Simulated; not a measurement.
## GaS (layers cut from the bulk crystal): the gap up the ladder of methods

Aim: the gap of GaS (layers cut from the bulk crystal) at several levels of theory on one structure, with the time that each takes.

Method: density functionals, hybrids and G0W0, plane waves, PAW.

### 1. Set-up

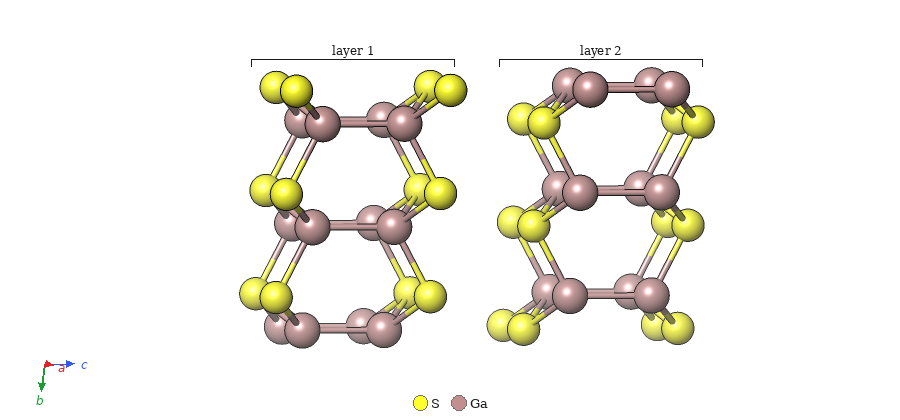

Start, viewed from the side, with the c axis across the page; sulfur yellow, gallium pink. 2×3×1 cells are drawn.

The cell holds 8 atoms: 4 S and 4 Ga. Cell: a = 3.593 Å, b = 3.593 Å, c = 47.900 Å, α = 90.0°, β = 90.0°, γ = 120.0°. It derives from GaS. Regions: layer 1, 4 atoms (2 S and 2 Ga); layer 2, 4 atoms (2 S and 2 Ga). Vacuum lies along c.

The structure was relaxed with PBE-D3(BJ). At the settings of the band run the largest force is still 0.08 eV/Å. The runs that relaxed it are not among those shown. The Coulomb interaction is cut off across the vacuum.

### 2. PBE on the 6×6×1 mesh

Levels along a band path, at the cheap level, show where the edges lie and whether the meshes to come will hold them.

This step: DFT, PBE, plane waves, PAW; PAW set soft_1.

Input file input.yaml:

```yaml
crystal:
  lattice:
    - [3.5926900727, 0.0, 0.0]
    - [-1.7963450364, 3.1113608709, 0.0]
    - [0.0, 0.0, 47.9]
  atoms:
    - { symbol: S, position: [0.6666666667, 0.3333333333, 0.3709528429] }
    - { symbol: Ga, position: [0.3333333333, 0.6666666667, 0.3937448396] }
    - { symbol: Ga, position: [0.3333333333, 0.6666666667, 0.4448805094] }
    - { symbol: S, position: [0.6666666667, 0.3333333333, 0.4675880382] }
    - { symbol: S, position: [0.3333333333, 0.6666666667, 0.5324119618] }
    - { symbol: Ga, position: [0.6666666667, 0.3333333333, 0.5551194906] }
    - { symbol: Ga, position: [0.6666666667, 0.3333333333, 0.6062551604] }
    - { symbol: S, position: [0.3333333333, 0.6666666667, 0.6290471571] }
  periodic: [true, true, false]
kpoints:
  mp_grid: { grid: [6, 6, 1] }
  band_path:
    path:
      - [0, 0, 0]
      - [0.5, 0, 0]
      - [0.3333333333333, 0.3333333333333, 0]
      - [0, 0, 0]
    npoints: 10
hamiltonian:
  xc: pbe
  pseudopotentials: { kind: paw, paw: { folder: soft_1 } }
scf:
  occupations: { method: fermi_dirac, width: 0.02 }
  n_extra_bands: 6
output:
  eigenvalues: true
  forces: true
  stress: true
  write_density: true
  write_potential: true
  elf: true
  volumetric_format: npy
```

Command:

```sh
> dft run input.yaml --threads 4 --pin off --max-ram 17510MiB --backend cpu --events-out ev --progress --plain --runs-dir out
```

Numbers of over 12 decimals in the logs are rounded to 6 here.

What it wrote:

```text
scf.n_extra_bands = 6 over 38 filled bands (N_el = 76.0): the run solves 44 bands
Engine: dft, aarch64-unknown-linux-gnu
Pseudopotentials: kind: paw
Pseudopotential: S, paw, valence charge 6, recommended cutoff 420 eV (normal), soft_1/S.paw
Pseudopotential: Ga, paw, valence charge 13, recommended cutoff 420 eV (normal), soft_1/Ga.paw
Functional definition: PBE
  parameter kappa = 0.804
  parameter beta = 0.066725
  exchange = pbe_x(kappa = kappa, mu = beta*pi^2/3)
  correlation = pbe_c(beta = beta)
Crystal: 8 atoms, lattice volume = 535.434 Å³
Basis set: ecut = 420 eV, 10265 PW (Γ), exchange–correlation on 50×50×648 points (8 copies of the dense FFT grid, shifted against one another)
Bands: 44, of which v1, the nominal top of the filled ones, is band 38 counted from 1 (37 counted from 0)
Symmetry: 12 space group operations
Space group: P-3m1 (ITA 164), of the structure as read, at distance tolerance 8.1e-5 Å
k-points: 7 of 36
Non-local potential: S, projectors of the file, l = 0: 2, l = 1: 2, l = 2: 1
Non-local potential: Ga, projectors of the file, l = 0: 2, l = 1: 2, l = 2: 3, l = 3: 1
PAW form: soft (Blöchl's): semilocal exchange-correlation on the pseudo side does not see the compensation charge
PAW one-centre angular grid: S, 110 points (default); XC on 64 Gauss nodes
PAW one-centre angular grid: Ga, 590 points (default); XC on 64 Gauss nodes
Initial density: superposition of atomic densities (neutral atoms: chi_scale 0, normalization atom)
Initial wavefunctions: pseudopotential atomic-orbital guess
Functional: x = pbe(κ = 0.804, μ = 0.219515), c = pbe(β = 0.066725)
SCF iter   1: F=—  HF=-18746.404800 eV  |F-HF|=—  |Δ(HF+E_count)|=         —  Δρ=2.49e-2  dr2=3.77e0  ethr=3.10e-3  ⟨swp⟩=12.7  Hψ=1893  notcnv=0
preconditioner: auto → Resta (q_TF=auto, 1.970 Å⁻¹)  ε∞=2.1  [insulator: Δε(μ)=2.366 eV  Ē_g=13.326 eV  σ=0.020 eV  W_gap=1.00  n_scr=30 (ndim 8)  ℏωp=14.0 eV  f_vac=0.665  D(μ)=0.00/eV (n_scr^D=0)  ε∞_Penn≈2.1  vacuum switching on, ρ_ref=1.3e-2 e/Å³]
SCF iter   2: F=—  HF=-18745.588767 eV  |F-HF|=—  |Δ(HF+E_count)|=   8.16e-1  Δρ=1.31e-2  dr2=7.15e-1  ethr=3.10e-3  ⟨swp⟩=4.9  Hψ=786  notcnv=0  defer=14
SCF iter   3: F=—  HF=-18745.540934 eV  |F-HF|=—  |Δ(HF+E_count)|=   4.78e-2  Δρ=5.64e-3  dr2=1.59e-1  ethr=9.41e-4  ⟨swp⟩=4.4  Hψ=693  notcnv=0  defer=14
SCF iter   4: F=—  HF=-18745.531482 eV  |F-HF|=—  |Δ(HF+E_count)|=   9.45e-3  Δρ=1.58e-3  dr2=9.10e-3  ethr=2.09e-4  ⟨swp⟩=3.9  Hψ=755  notcnv=0  defer=14
SCF iter   5: F=—  HF=-18745.532109 eV  |F-HF|=—  |Δ(HF+E_count)|=   6.27e-4  Δρ=3.89e-4  dr2=1.49e-3  ethr=1.20e-5  ⟨swp⟩=2.7  Hψ=767  notcnv=0  defer=14
SCF iter   6: F=—  HF=-18745.531790 eV  |F-HF|=—  |Δ(HF+E_count)|=   3.19e-4  Δρ=1.80e-4  dr2=4.58e-4  ethr=1.96e-6  ⟨swp⟩=2.4  Hψ=630  notcnv=0  defer=14
SCF iter   7: F=—  HF=-18745.531861 eV  |F-HF|=—  |Δ(HF+E_count)|=   7.12e-5  Δρ=9.19e-5  dr2=1.51e-4  ethr=6.03e-7  ⟨swp⟩=3.3  Hψ=608  notcnv=0  defer=14
SCF iter   8: F=—  HF=-18745.531877 eV  |F-HF|=—  |Δ(HF+E_count)|=   1.62e-5  Δρ=3.94e-5  dr2=2.25e-5  ethr=1.98e-7  ⟨swp⟩=2.4  Hψ=455  notcnv=0  defer=14
SCF iter   9: F=—  HF=-18745.531968 eV  |F-HF|=—  |Δ(HF+E_count)|=   9.07e-5  Δρ=1.02e-5  dr2=8.29e-7  ethr=2.96e-8  ⟨swp⟩=2.7  Hψ=643  notcnv=0  defer=14
SCF iter  10: F=-18745.531969 eV  HF=-18745.531969 eV  |F-HF|=9.96e-8  |Δ(HF+E_count)|=   5.11e-7  Δρ=2.88e-6  dr2=1.00e-7  ethr=1.32e-10  ⟨swp⟩=25.3  Hψ=4050  notcnv=0
SCF 1 converged in 10 iterations: F = -18745.531969 eV  dr2 = 1.00e-7
[...]
NSCF: frozen V_eff on 31 k-points
WARN: The output density's exchange-correlation potential varies sharply where the density is thin. Do not read a vacuum level from v_tot or v_xc, or from such a field of the output density. On a cell that repeats whose density bears no net charge and no dipole along the vacuum's axis use v_es (v_loc + v_h of the components); under efield.dipole_correction with no amplitude use v_es + v_field, which holds any externa [...]
SCF converged after 10 iterations
Free energy (F): -18745.531969 eV
Harris-Foulkes:  -18745.531969 eV  (|F-HF|=9.96e-8)
Internal energy: -18745.531969 eV  (E = F + TS)
E sigma→0 (E₀):  -18745.531969 eV
Fermi energy:    -4.923617 eV
--- Per-component energies (eV) ---
  E_band       = -1219.084369
  E_kinetic    = 867.845529
  E_local      = -339626.350557  (includes V_loc(G=0)·N_el)
  E_nonlocal   = -233.491072
  E_hartree    = 169996.319997
  E_xc         = -607.602694
  E_vxc        = -552.839505  (∫ρ·V_xc dr)
  E_paw        = -10400.403814  (= ΣΔE_a)
  E_vpaw       = -1666.972560  (= ΣTr[D̂ρ^β])
  E_aug_tail   = -0.000848  (compensation charges beyond the density's cutoff)
  E_ewald      = 161258.151490
  E_smearing   = -0.000000  (= −TS)
  E_closure    = 0.000000  (closes the sum)
  Σ components = -18745.531969   (vs F -18745.531969, Δ=0.00e0)
--- Forces (eV/Å), atoms counted from 1 ---
  atom   1  S      0.00000000    -0.00000000    -0.08205148
  atom   2  Ga     0.00000000    -0.00000000    -0.06478812
  atom   3  Ga     0.00000000    -0.00000000     0.00182328
  atom   4  S      0.00000000    -0.00000000    -0.01205883
  atom   5  S     -0.00000000     0.00000000     0.01205883
  atom   6  Ga    -0.00000000     0.00000000    -0.00182328
  atom   7  Ga    -0.00000000     0.00000000     0.06478812
  atom   8  S     -0.00000000     0.00000000     0.08205148
  max |Σ_I F_I| component: 2.31e-17 eV/Å
--- 2D stress c σ (N/m, compression-positive) ---
        2.896546       0.000000       0.000000
        0.000000       2.896546       0.000000
        0.000000       0.000000       0.000000
  P = ½ c Tr σ = 2.8965 N/m
--- Band table (eV; the first three rows and the last of 7) ---
  k-point 0: bands = [... 34 lower, -6.9814, -6.9814, -6.6796, -5.9757, -3.7804, -3.4104, -2.6735, -2.5629, ... 2 higher]
  k-point 1: bands = [... 34 lower, -7.3746, -7.3232, -6.4379, -6.0030, -2.7713, -2.6500, -2.4264, -2.2783, ... 2 higher]
  k-point 2: bands = [... 34 lower, -7.9604, -7.8935, -6.7346, -6.6841, -3.6351, -3.3632, -3.1517, -2.9554, ... 2 higher]
  k-point 6: bands = [... 34 lower, -7.9202, -7.9202, -7.5326, -7.5326, -3.6715, -3.4077, -2.3837, -2.3837, ... 2 higher]
```

The job ended after 9.1 s (4 threads of Arm Neoverse V2, shared host; peak memory 1 GiB; 35 s of CPU time).

This step gave:

```yaml
filled_bands: 38
gap: 2.079 eV
valence_top_at: k = (0.100, 0.000, 0.000)
conduction_bottom_at: M
least_direct_gap: 2.195 eV
cell_height: 47.90 Å
thickness_between_outer_atoms: 12.36 Å
ionisation_potential_top_face: 5.947 eV
electron_affinity_top_face: 3.868 eV
```

The gap is indirect, with the least direct gap 0.12 eV higher.

### 3. PBE+SOC on the 6×6×1 mesh

Spin-orbit coupling can split or shift the edges; a non-collinear run measures by how much.

This step: DFT, PBE with spin-orbit coupling, plane waves, PAW; PAW set soft_1.

input.yaml: that of step 2 with these lines changed.

```diff
@@ -19,13 +19,16 @@
     path:
-      - [0, 0, 0]
-      - [0.5, 0, 0]
-      - [0.3333333333333, 0.3333333333333, 0]
-      - [0, 0, 0]
-    npoints: 10
+      - [0.0, 0.0, 0.0]
+      - [0.5, 0.0, 0.0]
+      - [0.3333333333, 0.3333333333, 0.0]
+      - [0.1, 0.0, 0.0]
+    npoints: 1
 hamiltonian:
   xc: pbe
-  pseudopotentials: { kind: paw, paw: { folder: soft_1 } }
+  pseudopotentials: { kind: paw_fr, paw: { folder: soft_1 } }
 scf:
-  occupations: { method: fermi_dirac, width: 0.02 }
-  n_extra_bands: 6
+  occupations: { method: fixed }
+  n_extra_bands: 12
+magnetization:
+  noncollinear: true
+  spin_orbit: true
 output:
```

What it wrote:

```text
[...]
non-collinear run that drives no moment, with spin-orbit: no starting moment large enough to seed its density (crystal.atoms[].spin), no starting occupations that ask for one, no magnetisation constraint and no magnetic field, so the semilocal B_xc is pinned to zero
Crystal: 8 atoms, lattice volume = 535.434 Å³
Basis set: ecut = 420 eV, 10265 PW (Γ), exchange–correlation on 50×50×648 points (8 copies of the dense FFT grid, shifted against one another)
Bands: 88, of which v1, the nominal top of the filled ones, is band 76 counted from 1 (75 counted from 0)
Symmetry: 12 space group operations + 12 with time reversal
[...]
k-points: 7 of 36
Projection manifold: j_resolved (fully-relativistic pseudo-atomic orbitals)
[...]
atom   4  S     -0.00000000    -0.00000000    -0.01318654
  atom   5  S      0.00000000     0.00000000     0.01318654
  atom   6  Ga    -0.00000000     0.00000000    -0.00102798
  atom   7  Ga    -0.00000000     0.00000000     0.06407549
  atom   8  S      0.00000000     0.00000000     0.08079367
  max |Σ_I F_I| component: 1.39e-17 eV/Å
--- 2D stress c σ (N/m, compression-positive) ---
        2.880004       0.000000       0.000000
        0.000000       2.880004       0.000000
        0.000000       0.000000       0.000000
  P = ½ c Tr σ = 2.8800 N/m
--- Band table (eV; the first three rows and the last of 7) ---
  k-point 0: bands = [... 72 lower, -6.6742, -6.6742, -5.9733, -5.9733, -3.7797, -3.7797, -3.4100, -3.4100, ... 8 higher]
  k-point 1: bands = [... 72 lower, -6.4366, -6.4366, -6.0020, -6.0020, -2.7707, -2.7707, -2.6498, -2.6498, ... 8 higher]
  k-point 2: bands = [... 72 lower, -6.7338, -6.7338, -6.6834, -6.6834, -3.6350, -3.6350, -3.3631, -3.3631, ... 8 higher]
  k-point 6: bands = [... 72 lower, -7.5426, -7.5426, -7.5228, -7.5228, -3.6713, -3.6713, -3.4066, -3.4066, ... 8 higher]
[key lines of the parts left out:]
SCF converged after 10 iterations
Magnetization: |M| = 0.0000 μB,  M = (+0.0000, +0.0000, +0.0000) μB
Free energy (F): -18745.874093 eV
Fermi energy:    -5.973309 eV
```

Run time: 49 s. Hardware: 4 threads; peak memory 2.9 GiB; 3.2 min of CPU time.

This step gave:

| Item | Value |
| --- | --- |
| gap | 2.078 eV |
| valence top at | k = (0.100, 0.000, 0.000) |
| conduction bottom at | M |
| least direct gap | 2.194 eV |
| cell height | 47.90 Å |
| thickness between outer atoms | 12.36 Å |
| ionisation potential (top face) | 5.946 eV |
| electron affinity (top face) | 3.868 eV |

The gap is that of PBE.

### 4. HSE06 on the 6×6×1 mesh

The screened hybrid is the usual rung above semilocal functionals: a quarter of exact exchange, cut off beyond a few ångström.

This step: DFT, HSE06, plane waves, PAW; PAW set soft_1.

input.yaml: that of step 3 with these lines changed.

```diff
@@ -25,17 +25,8 @@
 hamiltonian:
-  xc: pbe
-  pseudopotentials: { kind: paw_fr, paw: { folder: soft_1 } }
+  xc: hse06
+  pseudopotentials: { kind: paw, paw: { folder: soft_1 } }
 scf:
   occupations: { method: fixed }
-  n_extra_bands: 12
-magnetization:
-  noncollinear: true
-  spin_orbit: true
+  n_extra_bands: 6
 output:
   eigenvalues: true
-  forces: true
-  stress: true
-  write_density: true
-  write_potential: true
-  elf: true
-  volumetric_format: npy
```

What it wrote:

```text
[...]
davidson cushion auto → on  (no smearing: the cushion is to keep the highest requested band from converging to the state above it; pin scf.eigensolver.cushion to override)
Crystal: 8 atoms, lattice volume = 535.434 Å³
Basis set: ecut = 420 eV, 10265 PW (Γ)
Bands: 44, of which v1, the nominal top of the filled ones, is band 38 counted from 1 (37 counted from 0)
[... 1 set-up line as in the run before ...]
[...]
k-points: 7 of 36
[...]
k-point 0: bands = [... 34 lower, -7.6725, -7.6725, -7.2911, -6.5431, -3.3554, -2.9875, -2.2568, -2.1405, ... 2 higher]
  k-point 1: bands = [... 34 lower, -8.1001, -8.0432, -7.0561, -6.5940, -2.2963, -2.1778, -2.0663, -1.8954, ... 2 higher]
  k-point 2: bands = [... 34 lower, -8.7405, -8.6670, -7.3622, -7.3172, -3.4324, -3.1461, -2.7260, -2.5110, ... 2 higher]
  k-point 6: bands = [... 34 lower, -8.7370, -8.7370, -8.2174, -8.2174, -3.5552, -3.2816, -1.8853, -1.8853, ... 2 higher]
  the weakly bound empty levels are not read free of the cell's end (exact_exchange)
[key lines of the parts left out:]
Free energy (F): -18749.887341 eV
Fermi energy:    -6.543109 eV
```

The job ended after 3.1 min (4 threads; peak memory 9.4 GiB).

Numbers from this step:

* gap: 2.805 eV
* valence top at: k = (0.100, 0.000, 0.000)
* conduction bottom at: M
* least direct gap: 3.188 eV
* ionisation potential (top face): 6.528 eV
* electron affinity (top face): 3.724 eV

The gap stands +0.73 eV against PBE.

### 5. G0W0@PBE, 6×6×1 mesh, 429 empty bands, screening to 50 eV, PAW set soft_1 files

G0W0 replaces the xc potential by the self-energy, built once from these orbitals. Only a window of levels is corrected, while the sums run over the empty bands that the input names. This step takes PAW set soft_1 files.

This step: G0W0 on PBE, plane waves, PAW; PAW set soft_1.

input.yaml: that of step 4 with these lines changed.

```diff
@@ -17,11 +17,4 @@
   mp_grid: { grid: [6, 6, 1] }
-  band_path:
-    path:
-      - [0.0, 0.0, 0.0]
-      - [0.5, 0.0, 0.0]
-      - [0.3333333333, 0.3333333333, 0.0]
-      - [0.1, 0.0, 0.0]
-    npoints: 1
 hamiltonian:
-  xc: hse06
+  xc: pbe
   pseudopotentials: { kind: paw, paw: { folder: soft_1 } }
@@ -29,4 +22,8 @@
   occupations: { method: fixed }
-  n_extra_bands: 6
-output:
-  eigenvalues: true
+  convergence: { dr2_threshold: 1.0e-10 }
+gw:
+  n_empty_bands: 429
+  ecut_chi: 50.0
+  qp_bands: [v2, c2]
+  qp_kpoints: band_edges
+  screening: { model: contour_deformation }
```

What it wrote:

```text
[...]
Crystal: 8 atoms, lattice volume = 535.434 Å³
Basis set: ecut = 420 eV, 10265 PW (Γ)
Bands: 46, of which v1, the nominal top of the filled ones, is band 38 counted from 1 (37 counted from 0)
[... 1 set-up line as in the run before ...]
[...]
k-points: 7 of 36
[...]
1    40     -2.6501   -10.4174    -3.5997   -15.0700  0.7760    -1.5779    -1.5973  root
[...]
6    37     -7.5327   -16.4088     1.9838   -13.8624  0.7597    -8.1011    -8.0953  root
     6    38     -7.5327   -16.4088     1.9838   -13.8624  0.7597    -8.1011    -8.0953  root
     6    39     -3.6716    -7.1625    -3.2250   -10.8055  0.7906    -3.2513    -3.2536  root
     6    40     -3.4078    -7.5337    -3.2801   -11.2723  0.7863    -2.9462    -2.9492  root
[key lines of the parts left out:]
SCF converged after 14 iterations
Free energy (F): -18745.532048 eV
Fermi energy:    -5.975799 eV
```

The job ended after 4.3 min (4 threads; peak memory 3.8 GiB; 17 min of CPU time).

Numbers from this step:

```yaml
bands_summed: 467
plane_waves_in_the_screening_matrix: 415
g0w0_gap_on_the_mesh: 3.025 eV
k_of_the_valence_top: 0, 0, 0
k_of_the_conduction_bottom: 0, -0.5, 0
starting_gap_on_the_mesh: 2.108 eV
least_direct_g0w0_gap_on_the_computed_points: 3.517 eV
```

The gap on the mesh goes from 2.11 eV to 3.03 eV, a correction of +0.92 eV. Between the two edge states, bare exchange in place of the xc potential would open the gap by 5.78 eV, and correlation takes back 4.86 eV. The start differs from the 2.08 eV found before because this mesh misses an edge.

### 6. All levels together

Times are wall times on 4 threads of Arm Neoverse V2, shared host, good to a factor of about two. G0W0 rows are gaps on the mesh, lowered by the amount that the mesh misses the start's edges, a rough step that assumes the same correction there, and left as they are where G0W0 moved an edge. Each GW time includes its own self-consistent start, and the row with a band path holds that path's cost.

```csv
level,mesh,"empty bands, cutoff",gap (eV),least direct gap (eV),time
PBE,6×6×1,-,2.08,2.20,9.1 s
PBE+SOC,6×6×1,-,2.08,2.19,49 s
HSE06,6×6×1,-,2.80,3.19,3.1 min
G0W0@PBE,6×6×1,"429, 50 eV",3.00,-,4.3 min
```

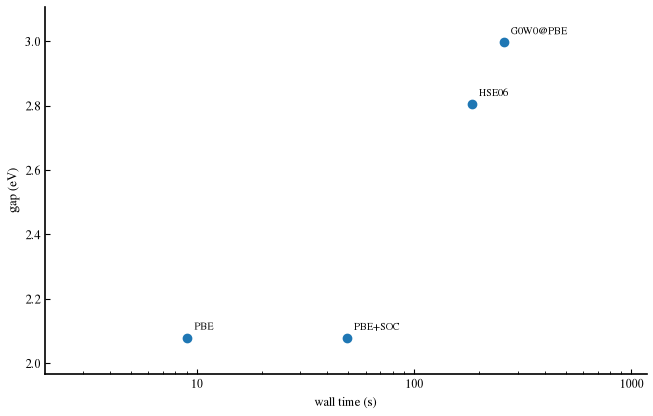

Gap against wall time for each level.

### 7. Summary of results

* PBE: 2.08 eV
* PBE+SOC: 2.08 eV
* HSE06: 2.80 eV
* G0W0@PBE: 3.00 eV (467 bands)
* how G0W0 is read: gap on the mesh, lowered by the amount that the mesh misses the start's edges, a rough step that assumes the same correction there
* known limits: not at the basis limit; coarse mesh for a sheet; no spin-orbit coupling

The lowest rung within 0.25 eV of G0W0@PBE is HSE06 (2.80 eV). Of the functionals, HSE06 lies nearest G0W0@PBE (−0.19 eV). Spin-orbit coupling changes the PBE gap by −0.001 eV; only rows marked SOC hold it. Bands and cutoff are finite, so the gap is not at the basis limit. The miss can reach some tenths of an eV and take either sign; the mesh is an error of its own. The mesh in the plane is coarse for a sheet; gap and any exciton binding can still move on denser ones.

[Paths, hosts, dates, memory and timing lines, banners, echoed tables and standing remarks are left out of the program output.]

[Logs are printed without paths, hosts, clocks, repeated set-up lines and the standing remarks that a program may print on its own settings, such as how far it seeks lower states.]

[Runs of the session that timed out or met a known fault of the program may be left out.]

[Cells called generated may have been cut or substituted from an entry of the Crystallography Open Database or the Materials Project.]

[Hosts, paths, dates, database ids (printed as entryN), source tags and the programs' standing remarks are cut or masked in the printed files.]
